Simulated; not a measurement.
# Run report: Co₄O₅, single-point calculation (part 1 of 4)

Co₄O₅ (slab, 9 atoms in the cell), computed with DFT, PBEsol, plane waves, PAW, Ueff = -5 eV on Co d, spin-polarised.

The structure derives from an entry of the Crystallography Open Database. Some settings of this run were made unusual or wrong on purpose.

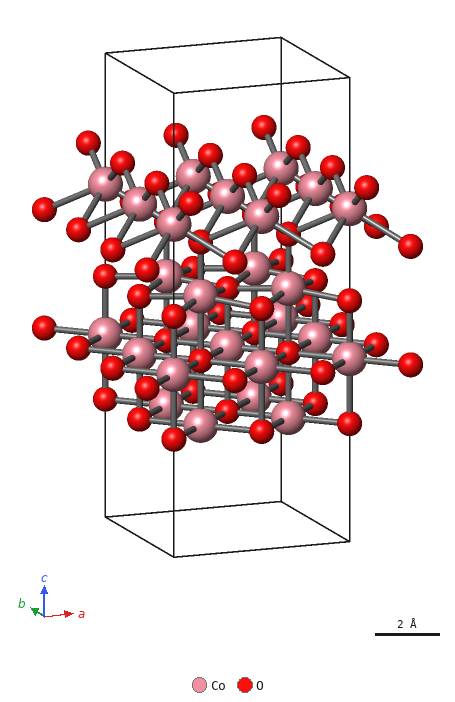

The input geometry (ball-and-stick view of the 2 × 2 repeat of the cell, with the vacuum cut short, seen slightly off an axis; bonded neighbours outside the cell are drawn too). An atom can appear more than once, as a periodic image.

Outcome:

| quantity | value |
| --- | --- |
| outcome | converged |
| electrons treated | 98 |
| free energy | −23183.7045 eV |
| Fermi energy | 1.773 eV |
| gap on the k-point mesh | none (metallic) |
| net moment of the cell | 0.00 μB |
| integrated absolute moment | 0.00 μB |
| largest force (length of the vector) | 1.340 eV/Å |
| hardware | 2 threads of Arm Neoverse V2, 128 GiB of memory available, shared host |
| wall time | 4.6 min (CPU time 9 min) |
| peak memory | 1.1 GiB |

What went wrong:

The input was spoiled on purpose: an enormous or negative U (`hamiltonian.hubbard`). Such a U drives the occupations to unphysical values. The run converged all the same; its numbers are those of the faulty input and shouldn't be used. Notes on the run: the magnetisation did not meet its threshold; some starting moments were not kept; the state was not tested for a lower one.

Input file:
```yaml
crystal:
  lattice:
    - [2.9464519542, 0.0, 0.0]
    - [0.0, 2.9464519542, 0.0]
    - [0.0, 0.0, 25.2503684717]
  atoms:
    - { symbol: Co, position: [0.5, 0.5, 0.336628751], spin: 2.56 }
    - { symbol: O, position: [0.0, 0.0, 0.336628751], spin: 0.32 }
    - { symbol: Co, position: [0.0, 0.0, 0.419140662], spin: 2.74 }
    - { symbol: O, position: [0.5, 0.5, 0.419140662], spin: 0.4 }
    - { symbol: Co, position: [0.5, 0.5, 0.5007821475], spin: 2.67 }
    - { symbol: O, position: [0.0, 0.0, 0.4928408607], spin: 0.41 }
    - { symbol: Co, position: [0.0, 0.0, 0.6099348121], spin: 2.6 }
    - { symbol: O, position: [0.5, 0.5, 0.5696717996], spin: 0.36 }
    - { symbol: O, position: [0.0, 0.5, 0.6493511905], spin: 2.0 }
basis:
  ecutwfc: 420
kpoints:
  mp_grid: { grid: [10, 10, 1] }
hamiltonian:
  xc: pbesol
  hubbard: { sites: [{ species: Co, l: d, u_eff: -5.0 }] }
scf:
  occupations: { method: gaussian, width: 0.1 }
  max_iter: 60
output:
  forces: true
  eigenvalues: true
magnetization:
  spin_polarized: true
efield:
  axis: 3
  dipole_correction: true
  ramp_width: 0.04
```

Run as:
```bash
dft run input.yaml --threads 2 --pin off --max-ram 5120MiB --backend cpu --events-out ev --progress --plain --runs-dir out
```

Output:
```
Co: projections on atomic orbitals take those of the free atom [Ne] 3s2 3p6 3d7 4s2, of charge +0.00 (hamiltonian.pseudopotentials.projection_atoms); the dataset's partial waves leave at most 1.4e-6 of an orbital's norm unspanned inside its sphere
O: projections on atomic orbitals take those of the free atom [He] 2s2 2p4, of charge +0.00 (hamiltonian.pseudopotentials.projection_atoms); the dataset's partial waves leave at most 1.9e-8 of an orbital's norm unspanned inside its sphere
Engine: dft, aarch64-unknown-linux-gnu
Pseudopotentials: kind: paw
Pseudopotential: Co, paw, valence charge 17, recommended cutoff 420 eV (normal), Co.paw
Pseudopotential: O, paw, valence charge 6, recommended cutoff 420 eV (normal), O.paw
Functional definition: PBEsol
  exchange = pbesol_x
  correlation = pbesol_c
Crystal: 9 atoms, lattice volume = 219.213 Å³
Basis set: ecut = 420 eV, 4193 PW (Γ), exchange–correlation on 40×40×360 points (8 copies of the dense FFT grid, shifted against one another)
Bands: 68, of which v1, the nominal top of the filled ones, is band 49 counted from 1 (48 counted from 0)
Symmetry: 4 space group operations
k-points: 36 of 100
Non-local potential: Co, projectors of the file, l = 0: 3, l = 1: 2, l = 2: 3, l = 3: 1
Non-local potential: O, projectors of the file, l = 0: 2, l = 1: 2, l = 2: 1
PAW form: soft (Blöchl's): semilocal exchange-correlation on the pseudo side does not see the compensation charge
PAW frozen core: Co, regenerated for the run's functional, and the local potential with it (the file was generated under x = pbe(κ = 0.804, μ = 0.2195149727645171), c = pbe(β = 0.06672455060314922))
PAW frozen core: O, regenerated for the run's functional, and the local potential with it (the file was generated under x = pbe(κ = 0.804, μ = 0.2195149727645171), c = pbe(β = 0.06672455060314922))
PAW one-centre angular grid: Co, 590 points (default); XC on 64 Gauss nodes
PAW one-centre angular grid: O, 110 points (default); XC on 64 Gauss nodes
Initial density: superposition of atomic densities (neutral atoms: chi_scale 0, normalization atom)
Starting moments: Σ|m| = 14.06 μB on 9 of 9 sites
Initial wavefunctions: pseudopotential atomic-orbital guess
Functional: x = pbesol(κ = 0.804, μ = 0.12345679012345678), c = pbesol(β = 0.046)
```
